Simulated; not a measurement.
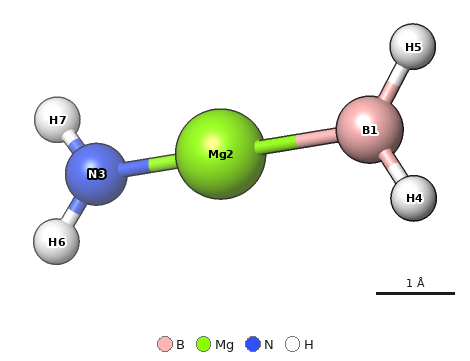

Figure 1. The structure as given in the input (ball-and-stick view, seen at a tilt; atoms are numbered from 1 in the order of the input). Sticks mark near contacts. Bond lengths as drawn: B–H 1.20 Å, B–Mg 2.27 Å, H–N 1.01 Å and Mg–N 1.89 Å.

**Single-point calculation, with input and output: MgBNH$_{4}$**

The run: single-point calculation of MgBNH$_{4}$, SMILES [BH2][Mg][NH2]. Method and program: RKS B3LYP-D4/def2-TZVPP.

The geometry is a minimum found at another level. The geometry comes from this level: PBE0-D4/def2-TZVP.

## Input
```yaml
crystal:
  periodic: [false, false, false]
  atoms:
    - {symbol: B, position_ang: [-1.749628, 0.205540, -1.130333]}
    - {symbol: Mg, position_ang: [0.149988, -0.018373, 0.097357]}
    - {symbol: N, position_ang: [1.733712, -0.203827, 1.119568]}
    - {symbol: H, position_ang: [-2.310321, -0.716945, -1.660876]}
    - {symbol: H, position_ang: [-2.298332, 1.259718, -1.315996]}
    - {symbol: H, position_ang: [2.243389, -1.058564, 1.291001]}
    - {symbol: H, position_ang: [2.231193, 0.532461, 1.599289]}
basis:
  gaussian: {orbitals: def2-TZVPP}
hamiltonian: {xc: {name: B3LYP}, dispersion: d4}
```

Command:
```bash
dft run in.yaml --threads 2 --pin off --events-out ev --progress --plain --max-ram 4352MiB
```

## Log
```
Functional definition: B3LYP
  name "B3LYP"
  cite "Stephens, Devlin, Chabalowski & Frisch, J. Phys. Chem. 98, 11623 (1994) doi:10.1021/j100096a001"
  cite "Becke, Phys. Rev. A 38, 3098 (1988) doi:10.1103/PhysRevA.38.3098"
  cite "Lee, Yang & Parr, Phys. Rev. B 37, 785 (1988) doi:10.1103/PhysRevB.37.785"
  cite "Vosko, Wilk & Nusair, Can. J. Phys. 58, 1200 (1980) doi:10.1139/p80-159"
  parameter a0 = 0.2
  parameter ax = 0.72
  parameter ac = 0.81
  exchange = (1 - a0 - ax)*slater_x + ax*b88_x + a0*exact_x
  correlation = (1 - ac)*vwn_rpa_c + ac*lyp_c
848 factors; their error is unknown
mean field evaluation 1: about -7665.3135 eV, gradient 7.4e1 eV
mean field evaluation 2: about -7616.1822 eV, gradient 1.3e2 eV
mean field evaluation 4: about -7676.0519 eV, gradient 1.3e1 eV
mean field evaluation 8: about -7676.5821 eV, gradient 3.0e-1 eV
mean field -7676.58221444 eV, -282.1091930063 hartree, gradient 4.0e-5 eV, S^2 0.000000; 0 other end points of the search recorded, 0 dependent functions left out
reference -7676.58248288 eV, -282.1092028713 hartree; 14, 14 occupied and 136, 136 virtual orbitals, 848 factors
Total energy: -7676.69771346 eV, -282.1134375172 hartree
```

## Key numbers

| quantity | value |
| --- | --- |
| outcome | converged |
| total energy | −7676.6977 eV |
| mean-field energy | −7676.5825 eV |
| dispersion energy | −0.1152 eV |
| SCF solution under orbital rotations | stable |
| hardware | 2 threads of Intel Xeon, 15 GiB of memory available, shared host |
| wall time | 1.1 s (CPU time 2.1 s) |
| peak memory | 0.33 GiB |
